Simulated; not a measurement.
# CH₄O with CHN: structure and interaction energy, part 2 of 4

Gaussian basis. Earlier steps stand in the parts before.

### 4 PBE-D4/def2-TZVPPD

Contents of ab/in.yaml:

```yaml
crystal:
  periodic: [false, false, false]
  atoms:
    - {symbol: C, position_ang: [0.103688, 0.297500, -1.412657]}
    - {symbol: O, position_ang: [0.015526, -0.706627, -0.418752]}
    - {symbol: H, position_ang: [0.483599, 1.195672, -0.925963]}
    - {symbol: H, position_ang: [-0.873670, 0.527320, -1.849526]}
    - {symbol: H, position_ang: [0.799007, 0.017141, -2.210438]}
    - {symbol: H, position_ang: [-0.325396, -1.512232, -0.812714]}
    - {symbol: C, position_ang: [-0.066202, 0.052537, 2.523057]}
    - {symbol: N, position_ang: [-0.093260, 0.395036, 3.617043]}
    - {symbol: H, position_ang: [-0.043394, -0.266445, 1.489950]}
basis:
  gaussian: {orbitals: "def2-TZVPPD.json"}
hamiltonian: {xc: pbe, dispersion: d4}
```

Contents of a/in.yaml:

```yaml
crystal:
  periodic: [false, false, false]
  atoms:
    - {symbol: C, position_ang: [0.103688, 0.297500, -1.412657]}
    - {symbol: O, position_ang: [0.015526, -0.706627, -0.418752]}
    - {symbol: H, position_ang: [0.483599, 1.195672, -0.925963]}
    - {symbol: H, position_ang: [-0.873670, 0.527320, -1.849526]}
    - {symbol: H, position_ang: [0.799007, 0.017141, -2.210438]}
    - {symbol: H, position_ang: [-0.325396, -1.512232, -0.812714]}
basis:
  gaussian:
    orbitals: "def2-TZVPPD.json"
    ghost_atoms:
      - {symbol: C, position_ang: [-0.066202, 0.052537, 2.523057]}
      - {symbol: N, position_ang: [-0.093260, 0.395036, 3.617043]}
      - {symbol: H, position_ang: [-0.043394, -0.266445, 1.489950]}
hamiltonian: {xc: pbe, dispersion: d4}
```

Contents of b/in.yaml:

```yaml
crystal:
  periodic: [false, false, false]
  atoms:
    - {symbol: C, position_ang: [-0.066202, 0.052537, 2.523057]}
    - {symbol: N, position_ang: [-0.093260, 0.395036, 3.617043]}
    - {symbol: H, position_ang: [-0.043394, -0.266445, 1.489950]}
basis:
  gaussian:
    orbitals: "def2-TZVPPD.json"
    ghost_atoms:
      - {symbol: C, position_ang: [0.103688, 0.297500, -1.412657]}
      - {symbol: O, position_ang: [0.015526, -0.706627, -0.418752]}
      - {symbol: H, position_ang: [0.483599, 1.195672, -0.925963]}
      - {symbol: H, position_ang: [-0.873670, 0.527320, -1.849526]}
      - {symbol: H, position_ang: [0.799007, 0.017141, -2.210438]}
      - {symbol: H, position_ang: [-0.325396, -1.512232, -0.812714]}
hamiltonian: {xc: pbe, dispersion: d4}
```

The basis file named in the input lies beside it (Basis Set Exchange, JSON).

The same command starts each run, in its folder.

Started as:

```sh
$ dft run in.yaml --threads 4 --pin off --events-out ev --progress --plain --max-ram 9574MiB
```

ab printed, shortened:

```text
Functional definition: PBE
  name "PBE"
  cite "Perdew, Burke & Ernzerhof, Phys. Rev. Lett. 77, 3865 (1996) doi:10.1103/PhysRevLett.77.3865"
  parent pbe
[...]
1006 factors; their error is unknown
[...]
mean field -5686.91104734 eV, -208.9901262630 hartree, gradient 2.8e-5 eV, S^2 0.000000; 0 other end points of the search recorded, 0 dependent functions left out
reference -5686.91109758 eV, -208.9901281092 hartree; 16, 16 occupied and 220, 220 virtual orbitals, 1006 factors
Total energy: -5686.99730938 eV, -208.9932963344 hartree
```

a printed, shortened:

```text
[... 4 set-up lines as earlier in the session ...]
[...]
979 factors; their error is unknown
[...]
mean field -3146.56664671 eV, -115.6341914470 hartree, gradient 3.6e-5 eV, S^2 0.000000; 0 other end points of the search recorded, 0 dependent functions left out
reference -3146.56668843 eV, -115.6341929802 hartree; 9, 9 occupied and 227, 227 virtual orbitals, 979 factors
Total energy: -3146.60820061 eV, -115.6357185246 hartree
```

b printed, shortened:

```text
[... 4 set-up lines as earlier in the session ...]
[...]
958 factors; their error is unknown
[...]
mean field -2540.11884675 eV, -93.3476458638 hartree, gradient 4.7e-5 eV, S^2 0.000000; 0 other end points of the search recorded, 0 dependent functions left out
reference -2540.11887822 eV, -93.3476470202 hartree; 7, 7 occupied and 229, 229 virtual orbitals, 958 factors
Total energy: -2540.13740231 eV, -93.3483277679 hartree
```

They took 1.6 s (ab), 1.3 s (a), 1.2 s (b) on 4 threads of Arm Neoverse V1, shared host.

E(ab) − E(a) − E(b) = -252 meV.

### 5 r2SCAN-D4/def2-TZVPPD

Each input of step 4 (ab, a, b) changes in the same lines:

```diff
-hamiltonian: {xc: pbe, dispersion: d4}
+hamiltonian: {xc: r2scan, dispersion: d4}
```

Each run has its own folder and the same command.

Started as:

```sh
$ dft run in.yaml --threads 4 --pin off --events-out ev --progress --plain --max-ram 9574MiB
```

ab printed, shortened:

```text
Functional definition: r2SCAN
  name "r2SCAN"
  cite "Furness, Kaplan, Ning, Perdew & Sun, J. Phys. Chem. Lett. 11, 8208 (2020) doi:10.1021/acs.jpclett.0c02405"
  cite "Furness, Kaplan, Ning, Perdew & Sun, J. Phys. Chem. Lett. 11, 9248 (2020) doi:10.1021/acs.jpclett.0c03077"
  parent r2scan
[...]
1006 factors; their error is unknown
[...]
mean field -5690.46025379 eV, -209.1205571942 hartree, gradient 3.2e-5 eV, S^2 0.000000; 0 other end points of the search recorded, 0 dependent functions left out
reference -5690.46026859 eV, -209.1205577383 hartree; 16, 16 occupied and 220, 220 virtual orbitals, 1006 factors
Total energy: -5690.48449161 eV, -209.1214479178 hartree
```

Output in a, shortened:

```text
[... 5 set-up lines as earlier in the session ...]
[...]
979 factors; their error is unknown
[...]
mean field -3148.55722772 eV, -115.7073439501 hartree, gradient 5.3e-5 eV, S^2 0.000000; 0 other end points of the search recorded, 0 dependent functions left out
reference -3148.55724023 eV, -115.7073444096 hartree; 9, 9 occupied and 227, 227 virtual orbitals, 979 factors
Total energy: -3148.56706753 eV, -115.7077055565 hartree
```

b printed, shortened:

```text
[... 5 set-up lines as earlier in the session ...]
[...]
958 factors; their error is unknown
[...]
mean field -2541.67135074 eV, -93.4046993328 hartree, gradient 5.3e-5 eV, S^2 0.000000; 0 other end points of the search recorded, 0 dependent functions left out
reference -2541.67135991 eV, -93.4046996700 hartree; 7, 7 occupied and 229, 229 virtual orbitals, 958 factors
Total energy: -2541.67553959 eV, -93.4048532705 hartree
```

Wall times: 3.2 s (ab), 2.3 s (a), 2.1 s (b) on 4 threads of Arm Neoverse V1, shared host.

Interaction energy, ab − a − b: -242 meV.

### 6 PBE0-D4/def2-TZVPPD

ab/in.yaml: that of step 5 with these lines changed.

```diff
@@ -14,2 +14,3 @@
   gaussian: {orbitals: "def2-TZVPPD.json"}
-hamiltonian: {xc: r2scan, dispersion: d4}
+hamiltonian: {xc: pbe0, dispersion: d4}
+output: {orbitals: {seedname: orbitals}}
```

a/in.yaml: that of step 5 with these lines changed.

```diff
@@ -16,2 +16,2 @@
       - {symbol: H, position_ang: [-0.043394, -0.266445, 1.489950]}
-hamiltonian: {xc: r2scan, dispersion: d4}
+hamiltonian: {xc: pbe0, dispersion: d4}
```

b/in.yaml: that of step 5 with these lines changed.

```diff
@@ -16,2 +16,2 @@
       - {symbol: H, position_ang: [-0.325396, -1.512232, -0.812714]}
-hamiltonian: {xc: r2scan, dispersion: d4}
+hamiltonian: {xc: pbe0, dispersion: d4}
```

Each run has its own folder and the same command.

Started as:

```sh
$ dft run in.yaml --threads 4 --pin off --events-out ev --progress --plain --max-ram 9574MiB
```

Output in ab, shortened:

```text
[... 5 set-up lines as earlier in the session ...]
[...]
1006 factors; their error is unknown
[...]
mean field -5687.07665267 eV, -208.9962121467 hartree, gradient 3.1e-5 eV, S^2 0.000000; 0 other end points of the search recorded, 0 dependent functions left out
reference -5687.07668959 eV, -208.9962135035 hartree; 16, 16 occupied and 220, 220 virtual orbitals, 1006 factors
Total energy: -5687.14926260 eV, -208.9988805124 hartree
```

Output in a, shortened:

```text
[... 5 set-up lines as earlier in the session ...]
[...]
979 factors; their error is unknown
[...]
mean field -3146.76630248 eV, -115.6415286613 hartree, gradient 2.2e-5 eV, S^2 0.000000; 0 other end points of the search recorded, 0 dependent functions left out
reference -3146.76633250 eV, -115.6415297646 hartree; 9, 9 occupied and 227, 227 virtual orbitals, 979 factors
Total energy: -3146.79988491 eV, -115.6427627930 hartree
```

Log of b, shortened:

```text
[... 5 set-up lines as earlier in the session ...]
[...]
958 factors; their error is unknown
[...]
mean field -2540.07195016 eV, -93.3459224459 hartree, gradient 5.8e-5 eV, S^2 0.000000; 0 other end points of the search recorded, 0 dependent functions left out
reference -2540.07197331 eV, -93.3459232964 hartree; 7, 7 occupied and 229, 229 virtual orbitals, 958 factors
Total energy: -2540.08698932 eV, -93.3464751249 hartree
```

Wall times: 2.3 s (ab), 1.3 s (a), 1.2 s (b) on 4 threads of Arm Neoverse V1, shared host.

E(ab) − E(a) − E(b) = -262 meV.

Fields of ab:

The fields below are evaluated on a grid from the run's orbitals.

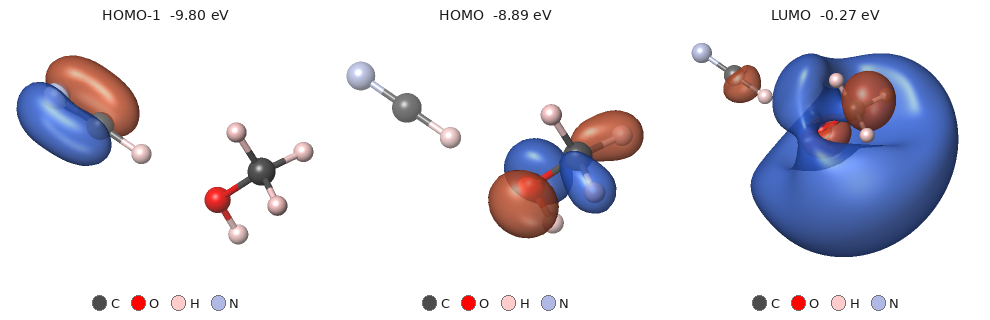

PBE0-D4/def2-TZVPPD orbitals near the gap, drawn at the value that encloses 70 % of each; the two colours are the two signs.

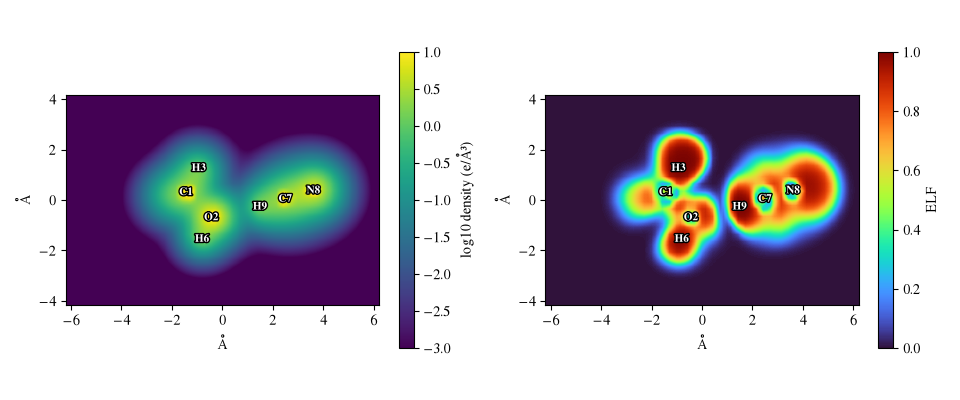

Density (left) and ELF (right) in a plane through or near 7 of the atoms.

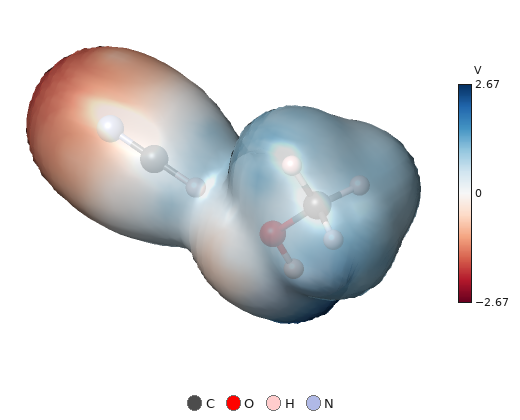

Electrostatic potential on the surface of density 0.002 e/bohr³; red is low, blue high. It runs from -1.83 V near N8 to 2.67 V near H6.

### 7 B3LYP-D4/def2-TZVPPD

ab/in.yaml: that of step 6 with these lines changed.

```diff
@@ -14,3 +14,2 @@
   gaussian: {orbitals: "def2-TZVPPD.json"}
-hamiltonian: {xc: pbe0, dispersion: d4}
-output: {orbitals: {seedname: orbitals}}
+hamiltonian: {xc: {name: B3LYP}, dispersion: d4}
```

a/in.yaml: that of step 6 with these lines changed.

```diff
@@ -16,2 +16,2 @@
       - {symbol: H, position_ang: [-0.043394, -0.266445, 1.489950]}
-hamiltonian: {xc: pbe0, dispersion: d4}
+hamiltonian: {xc: {name: B3LYP}, dispersion: d4}
```

b/in.yaml: that of step 6 with these lines changed.

```diff
@@ -16,2 +16,2 @@
       - {symbol: H, position_ang: [-0.325396, -1.512232, -0.812714]}
-hamiltonian: {xc: pbe0, dispersion: d4}
+hamiltonian: {xc: {name: B3LYP}, dispersion: d4}
```

Each run has its own folder and the same command.

Started as:

```sh
$ dft run in.yaml --threads 4 --pin off --events-out ev --progress --plain --max-ram 9574MiB
```

Output in ab, shortened:

```text
Functional definition: B3LYP
  name "B3LYP"
  cite "Stephens, Devlin, Chabalowski & Frisch, J. Phys. Chem. 98, 11623 (1994) doi:10.1021/j100096a001"
  cite "Becke, Phys. Rev. A 38, 3098 (1988) doi:10.1103/PhysRevA.38.3098"
  cite "Lee, Yang & Parr, Phys. Rev. B 37, 785 (1988) doi:10.1103/PhysRevB.37.785"
  cite "Vosko, Wilk & Nusair, Can. J. Phys. 58, 1200 (1980) doi:10.1139/p80-159"
[...]
1006 factors; their error is unknown
[...]
mean field -5694.07181991 eV, -209.2532798013 hartree, gradient 3.9e-5 eV, S^2 0.000000; 0 other end points of the search recorded, 0 dependent functions left out
reference -5694.07210812 eV, -209.2532903928 hartree; 16, 16 occupied and 220, 220 virtual orbitals, 1006 factors
Total energy: -5694.20694253 eV, -209.2582454660 hartree
```

Output in a, shortened:

```text
[... 6 set-up lines as earlier in the session ...]
[...]
979 factors; their error is unknown
[...]
mean field -3150.54727892 eV, -115.7804769827 hartree, gradient 2.7e-5 eV, S^2 0.000000; 0 other end points of the search recorded, 0 dependent functions left out
reference -3150.54750465 eV, -115.7804852781 hartree; 9, 9 occupied and 227, 227 virtual orbitals, 979 factors
Total energy: -3150.61383584 eV, -115.7829229043 hartree
```

b printed, shortened:

```text
[... 6 set-up lines as earlier in the session ...]
[...]
958 factors; their error is unknown
[...]
mean field -2543.30771520 eV, -93.4648346176 hartree, gradient 5.4e-5 eV, S^2 0.000000; 0 other end points of the search recorded, 0 dependent functions left out
reference -2543.30790047 eV, -93.4648414264 hartree; 7, 7 occupied and 229, 229 virtual orbitals, 958 factors
Total energy: -2543.33791644 eV, -93.4659444928 hartree
```

Wall times: 2.4 s (ab), 1.5 s (a), 1.4 s (b) on 4 threads of Arm Neoverse V1, shared host.

E(ab) − E(a) − E(b) = -255 meV.

### 8 wB97X-V/def2-TZVPPD

Each input of step 7 (ab, a, b) changes in the same lines:

```diff
-hamiltonian: {xc: {name: B3LYP}, dispersion: d4}
+hamiltonian: {xc: {name: wB97X-V}}
```

Each run has its own folder and the same command.

Started as:

```sh
$ dft run in.yaml --threads 4 --pin off --events-out ev --progress --plain --max-ram 9574MiB
```

Log of ab, shortened:

```text
Functional definition: wB97X-V
  name "wB97X-V"
  cite "Mardirossian & Head-Gordon, Phys. Chem. Chem. Phys. 16, 9904 (2014) doi:10.1039/C3CP54374A"
  cite "Becke, J. Chem. Phys. 107, 8554 (1997) doi:10.1063/1.475007"
  cite "Vydrov & Van Voorhis, J. Chem. Phys. 133, 244103 (2010) doi:10.1063/1.3521275"
[...]
      + integral(e_c_pw_opposite_spin*poly(b97_u_opposite, cos0, cos1)) + vv10(b, c)
1006 factors; their error is unknown
315 factors; integrals over basis functions are off by at most 5.2e-5 eV
[...]
mean field -5691.90421690 eV, -209.1736218597 hartree, gradient 6.9e-5 eV, S^2 0.000000; 0 other end points of the search recorded, 0 dependent functions left out
reference -5691.90421457 eV, -209.1736217744 hartree; 16, 16 occupied and 220, 220 virtual orbitals, 1006 factors
Total energy: -5691.90421457 eV, -209.1736217744 hartree
```

Output in a, shortened:

```text
[... 5 set-up lines as earlier in the session ...]
[...]
      + integral(e_c_pw_opposite_spin*poly(b97_u_opposite, cos0, cos1)) + vv10(b, c)
979 factors; their error is unknown
311 factors; integrals over basis functions are off by at most 5.2e-5 eV
[...]
mean field -3149.29154807 eV, -115.7343297249 hartree, gradient 7.8e-6 eV, S^2 0.000000; 0 other end points of the search recorded, 0 dependent functions left out
reference -3149.29154618 eV, -115.7343296556 hartree; 9, 9 occupied and 227, 227 virtual orbitals, 979 factors
Total energy: -3149.29154618 eV, -115.7343296556 hartree
```

Output in b, shortened:

```text
[... 5 set-up lines as earlier in the session ...]
[...]
      + integral(e_c_pw_opposite_spin*poly(b97_u_opposite, cos0, cos1)) + vv10(b, c)
958 factors; their error is unknown
313 factors; integrals over basis functions are off by at most 5.1e-5 eV
[...]
mean field -2542.36265589 eV, -93.4301043287 hartree, gradient 5.2e-5 eV, S^2 0.000000; 0 other end points of the search recorded, 0 dependent functions left out
reference -2542.36265443 eV, -93.4301042751 hartree; 7, 7 occupied and 229, 229 virtual orbitals, 958 factors
Total energy: -2542.36265443 eV, -93.4301042751 hartree
```

Wall times: 6 s (ab), 4.3 s (a), 3.7 s (b) on 4 threads of Arm Neoverse V1, shared host; peak memory 0.62 GiB.

Interaction energy, ab − a − b: -250 meV.

### 9 wB97M-V/def2-TZVPPD

The same edit goes into each in.yaml of step 8 (ab, a, b):

```diff
-hamiltonian: {xc: {name: wB97X-V}}
+hamiltonian: {xc: {name: wB97M-V}}
```

Each run has its own folder and the same command.

Started as:

```sh
$ dft run in.yaml --threads 4 --pin off --events-out ev --progress --plain --max-ram 9574MiB
```

ab printed, shortened:

```text
Functional definition: wB97M-V
  name "wB97M-V"
  cite "Mardirossian & Head-Gordon, J. Chem. Phys. 144, 214110 (2016) doi:10.1063/1.4952647"
[... 2 set-up lines as earlier in the session ...]
  # Of w^i u^j: cxij and so on, Table III.
[...]
  gx(w, u) = 1 - cx + cx01*u + cx10*w
[...]
      + integral(e_c_pw_mod_opposite_spin*gos(b97_w_opposite, b97_u_opposite)) + vv10(b, c)
1006 factors; their error is unknown
315 factors; integrals over basis functions are off by at most 5.2e-5 eV
[...]
mean field -5691.58602127 eV, -209.1619283859 hartree, gradient 6.6e-5 eV, S^2 0.000000; 0 other end points of the search recorded, 0 dependent functions left out
reference -5691.58607985 eV, -209.1619305389 hartree; 16, 16 occupied and 220, 220 virtual orbitals, 1006 factors
Total energy: -5691.58607985 eV, -209.1619305389 hartree
```

a printed, shortened:

```text
[... 5 set-up lines as earlier in the session ...]
  # Of w^i u^j: cxij and so on, Table III.
[...]
  gx(w, u) = 1 - cx + cx01*u + cx10*w
[...]
      + integral(e_c_pw_mod_opposite_spin*gos(b97_w_opposite, b97_u_opposite)) + vv10(b, c)
979 factors; their error is unknown
311 factors; integrals over basis functions are off by at most 5.2e-5 eV
[...]
mean field -3148.89510507 eV, -115.7197607136 hartree, gradient 4.0e-5 eV, S^2 0.000000; 0 other end points of the search recorded, 0 dependent functions left out
reference -3148.89515311 eV, -115.7197624791 hartree; 9, 9 occupied and 227, 227 virtual orbitals, 979 factors
Total energy: -3148.89515311 eV, -115.7197624791 hartree
```

Log of b, shortened:

```text
[... 5 set-up lines as earlier in the session ...]
  # Of w^i u^j: cxij and so on, Table III.
[...]
  gx(w, u) = 1 - cx + cx01*u + cx10*w
[...]
      + integral(e_c_pw_mod_opposite_spin*gos(b97_w_opposite, b97_u_opposite)) + vv10(b, c)
958 factors; their error is unknown
313 factors; integrals over basis functions are off by at most 5.1e-5 eV
[...]
mean field -2542.44075169 eV, -93.4329742964 hartree, gradient 5.4e-5 eV, S^2 0.000000; 0 other end points of the search recorded, 0 dependent functions left out
reference -2542.44078894 eV, -93.4329756653 hartree; 7, 7 occupied and 229, 229 virtual orbitals, 958 factors
Total energy: -2542.44078894 eV, -93.4329756653 hartree
```

Times: 6.5 s (ab), 4.6 s (a), 4.3 s (b) on 4 threads of Arm Neoverse V1, shared host; peak memory 0.63 GiB.

Interaction energy, ab − a − b: -250 meV.

### 10 B2PLYP/def2-TZVPPD

Each input of step 9 (ab, a, b) changes in the same lines:

```diff
-hamiltonian: {xc: {name: wB97M-V}}
+hamiltonian: {xc: {name: B2PLYP}}
```

The same command starts each run, in its folder.

Started as:

```sh
$ dft run in.yaml --threads 4 --pin off --events-out ev --progress --plain --max-ram 9574MiB
```

Output in ab, shortened:

```text
Functional definition: B2PLYP
  name "B2PLYP"
  cite "Grimme, J. Chem. Phys. 124, 034108 (2006) doi:10.1063/1.2148954"
[... 2 set-up lines as earlier in the session ...]
[...]
1381 factors; integrals over basis functions are off by at most 1.1e-3 eV
[...]
mean field -5682.61903637 eV, -208.8323977689 hartree, gradient 5.3e-6 eV, S^2 0.000000; 0 other end points of the search recorded, 0 dependent functions left out
4 core orbitals not correlated: weight in the atoms' cores, before any rotation towards them, 1.000 or more for the frozen orbitals, at most 0.000 for the correlated occupied ones
reference -5682.61921488 eV, -208.8324043294 hartree; 12, 12 occupied and 220, 220 virtual orbitals, 1381 factors
second order -25.70039163 eV of doubles, -0.00000000 eV of singles
Total energy: -5689.55832063 eV, -209.0874117618 hartree
```

a printed, shortened:

```text
[... 5 set-up lines as earlier in the session ...]
[...]
1382 factors; integrals over basis functions are off by at most 1.1e-3 eV
[...]
mean field -3144.17703955 eV, -115.5463750036 hartree, gradient 3.4e-6 eV, S^2 0.000000; 0 other end points of the search recorded, 0 dependent functions left out
2 core orbitals not correlated: weight in the atoms' cores, before any rotation towards them, 1.000 or more for the frozen orbitals, at most 0.000 for the correlated occupied ones
reference -3144.17717581 eV, -115.5463800113 hartree; 7, 7 occupied and 227, 227 virtual orbitals, 1382 factors
second order -14.00622410 eV of doubles, -0.00000000 eV of singles
Total energy: -3147.95885632 eV, -115.6853542067 hartree
```

b printed, shortened:

```text
[... 5 set-up lines as earlier in the session ...]
[...]
1389 factors; integrals over basis functions are off by at most 1.1e-3 eV
[...]
mean field -2538.21950656 eV, -93.2778463992 hartree, gradient 6.0e-6 eV, S^2 0.000000; 0 other end points of the search recorded, 0 dependent functions left out
2 core orbitals not correlated: weight in the atoms' cores, before any rotation towards them, 1.000 or more for the frozen orbitals, at most 0.000 for the correlated occupied ones
reference -2538.21962171 eV, -93.2778506309 hartree; 5, 5 occupied and 229, 229 virtual orbitals, 1389 factors
second order -11.66859762 eV of doubles, -0.00000000 eV of singles
Total energy: -2541.37014307 eV, -93.3936301553 hartree
```

Wall times: 4.3 s (ab), 3.1 s (a), 2.9 s (b) on 4 threads of Arm Neoverse V1, shared host; peak memory 0.54 GiB.

E(ab) − E(a) − E(b) = -229 meV.

### 11 BLYP-D4/def2-TZVPPD

The same edit goes into each in.yaml of step 10 (ab, a, b):

```diff
-hamiltonian: {xc: {name: B2PLYP}}
+hamiltonian: {xc: {name: BLYP}, dispersion: d4}
```

The same command starts each run, in its folder.

Started as:

```sh
$ dft run in.yaml --threads 4 --pin off --events-out ev --progress --plain --max-ram 9574MiB
```

Log of ab, shortened:

```text
Functional definition: BLYP
  name "BLYP"
[... 2 set-up lines as earlier in the session ...]
[...]
1006 factors; their error is unknown
[...]
mean field -5692.29453332 eV, -209.1879657237 hartree, gradient 6.6e-5 eV, S^2 0.000000; 0 other end points of the search recorded, 0 dependent functions left out
reference -5692.29492029 eV, -209.1879799445 hartree; 16, 16 occupied and 220, 220 virtual orbitals, 1006 factors
Total energy: -5692.48617779 eV, -209.1950085281 hartree
```

a printed, shortened:

```text
[... 4 set-up lines as earlier in the session ...]
[...]
979 factors; their error is unknown
[...]
mean field -3149.37185189 eV, -115.7372808360 hartree, gradient 2.5e-5 eV, S^2 0.000000; 0 other end points of the search recorded, 0 dependent functions left out
reference -3149.37215750 eV, -115.7372920672 hartree; 9, 9 occupied and 227, 227 virtual orbitals, 979 factors
Total energy: -3149.47091740 eV, -115.7409214266 hartree
```

b printed, shortened:

```text
[... 4 set-up lines as earlier in the session ...]
[...]
958 factors; their error is unknown
[...]
mean field -2542.73793285 eV, -93.4438955024 hartree, gradient 4.2e-5 eV, S^2 0.000000; 0 other end points of the search recorded, 0 dependent functions left out
reference -2542.73817975 eV, -93.4439045759 hartree; 7, 7 occupied and 229, 229 virtual orbitals, 958 factors
Total energy: -2542.78209461 eV, -93.4455184172 hartree
```

They took 1.6 s (ab), 1.4 s (a), 1.3 s (b) on 4 threads of Arm Neoverse V1, shared host.

Interaction energy, ab − a − b: -233 meV.

(Continued in part 3 of 4.)
